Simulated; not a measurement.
# AlAs+ (doublet): trial inputs and their diagnosis at distance Al1–As2 = 2.272 Å

2 inputs are run for AlAs+ (doublet) as typed; the log has to tell whether the result can be used and what must change.

Method: the settings change from run to run; program: unnamed code, Gaussian basis.

28 further runs of the same task are left out: 8 for a known fault of the program, 13 that didn't finish, 7 set aside as unsound or not needed.

### Step 1. What is computed

The geometry derives from a PBE0/def2-TZVP stationary point (not a proven minimum). One bond is set to the value named and the two fragments are kept rigid. No spin-orbit coupling is included. The filled d shell of As may be among the frozen orbitals whatever the setting's name suggests; the logs give the count.

2 atoms, charge 1, spin multiplicity 2.

Atoms are counted from 1 here; the program's logs count them from 0.

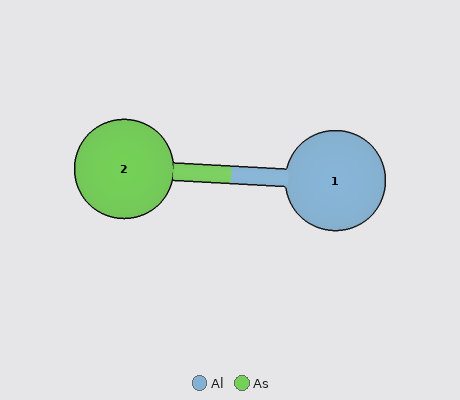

The geometry (aluminium light blue, arsenic green); atoms are numbered from 1 in the order of the file.

### Step 2. Try 1

in.yaml reads:

```yaml
crystal:
  periodic: [false, false, false]
  atoms:
    - {symbol: Al, position_ang: [0.000000, 0.000000, 0.000000]}
    - {symbol: As, position_ang: [0.000000, 0.000000, 2.272000]}
basis:
  gaussian: {orbitals: 6-31G}
total_charge: 1
magnetization: {spin_polarized: false, initial_magnetization: 1}
hamiltonian: {xc: pbe0}
correlation: {active_space: {window: {electrons: 3, orbitals: 3}}}
```

Started as:

```
> dft run in.yaml --threads 1 --pin off --events-out ev --progress --plain --max-ram 2393MiB
```

Log:

```text
Error: invalid value for `correlation.active_space`: it starts from restricted Hartree–Fock orbitals; set hamiltonian.xc: hf without magnetization.spin_polarized
```

It took 0.03 s on 1 thread of Arm Neoverse V2, shared host.

What is wrong: The run was refused. An active space is asked on a functional's orbitals. Cure: start from Hartree-Fock.

### Step 3. Try 2

in.yaml reads:

```yaml
crystal:
  periodic: [false, false, false]
  atoms:
    - {symbol: Al, position_ang: [0.000000, 0.000000, 0.000000]}
    - {symbol: As, position_ang: [0.000000, 0.000000, 1.202342]}
basis:
  gaussian: {orbitals: "6-31G*"}
total_charge: 1
magnetization: {spin_polarized: false, initial_magnetization: 1}
correlation: {method: ccsdt_q_b, electrons: outside_noble_gas}
```

Same command.

Log (excerpt; [...] marks lines left out):

```text
Functional definition: HF
  name "HF"
  cite "Fock, Z. Phys. 61, 126 (1930) doi:10.1007/BF01340294"
  parent pbe
[...]
814 factors; integrals over basis functions are off by at most 1.2e-7 eV
[...]
mean field -67324.38896136 eV, -2474.1256602203 hartree, gradient 8.1e-7 eV, S^2 0.750000; 7 other end points of the search recorded, 0 dependent functions left out
[...]
determinant -67324.38896136 eV, -2474.1256602203 hartree, with singles and doubles -67327.76105678 eV, -2474.2495824413 hartree
determinant -67323.30548828 eV, -2474.0858433188 hartree, with singles and doubles -67327.04412414 eV, -2474.2232356524 hartree
19 core orbitals not correlated: weight in the atoms' cores, before any rotation towards them, 0.999 or more for the frozen orbitals, at most 0.000 for the correlated occupied ones
reference -67324.38896136 eV, -2474.1256602203 hartree; 4, 3 occupied and 31, 32 virtual orbitals, 814 factors
second order -2.79911037 eV of doubles, -0.07301501 eV of singles
cycle   1  -3.23125179 eV  change   -3.6e-1 eV  update   6.0e-2
[...]
cycle  15  -3.50820747 eV  change    4.3e-8 eV  update   1.1e-7
perturbative correction -0.00446651 eV, -0.0001641413 hartree
Total energy: -67327.90163535 eV, -2474.2547486083 hartree
```

Run time: 12 s. Hardware: 1 thread of Arm Neoverse V2, shared host.

What is wrong: The run converged, which proves nothing about the input. The coordinates are scaled by the bohr-ångström factor. The shortest distance is 1.20 Å, against 2.27 Å in the geometry of step 1. Its energy belongs to another geometry. Fix: restore the coordinates in ångström.

### Step 4. How the runs ended

```tsv
try	level	ended	cause	time
1	CASSCF(3,3)/6-31G	refused	an active space is asked on a functional's orbitals	0.03 s
2	CCSDT(Q)/B on ROHF/6-31G*	converged	the coordinates are scaled by the bohr-ångström factor	12 s
```

1 refused, 1 converged. The input that converges on a wrong geometry or spin is the dangerous one: no error points at it, so geometry and ⟨S²⟩ have to be checked.
